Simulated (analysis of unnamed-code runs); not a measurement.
# Charge states of H_i in Li₂O

An H interstitial, placed behind an O atom, on its antibonding side (H_i) in Li₂O (Fm3̄m), in a supercell of 81 atoms. The total energies were computed with PBEsol in GPAW. Formation energies are given with chemical potentials of the pure elements. Each straight piece belongs to one charge state, whose charge is the slope; dots mark the transition levels.

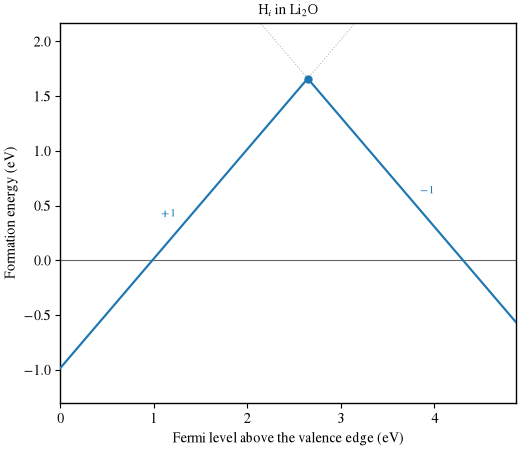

As the Fermi level rises through the gap, the lowest state goes +1 → −1. The transition level is ε(+1/−1) = 2.65 eV, counted from the valence edge. 0 is never the lowest state: the defect goes from +1 straight to −1, which is called negative-U behaviour.

Charge states from +1 to −1 were run. Only this site was run; in some charge states another one may be lower. Charged states carry corrections for the periodic images and the potential's zero, of up to 0.30 eV. PBEsol gives a gap of 4.87 eV, probably less than the measured one, and it can misplace deep levels by an eV or more. H is taken from the pure element. If one of its compounds is more stable under these conditions, the defect costs more, by the same amount in every charge state.

Measured cost of runs, whether or not they are used above (PBEsol, Li54HO27, 82 atoms), all on 8 MPI ranks of Arm Neoverse V2, shared host:

| program | run | charge | cutoff | wall time |
| --- | --- | --- | --- | --- |
| Quantum ESPRESSO's pw.x and pp.x | relaxation of atoms and post-processing | +1 | 544.2 eV | 8.9 min |
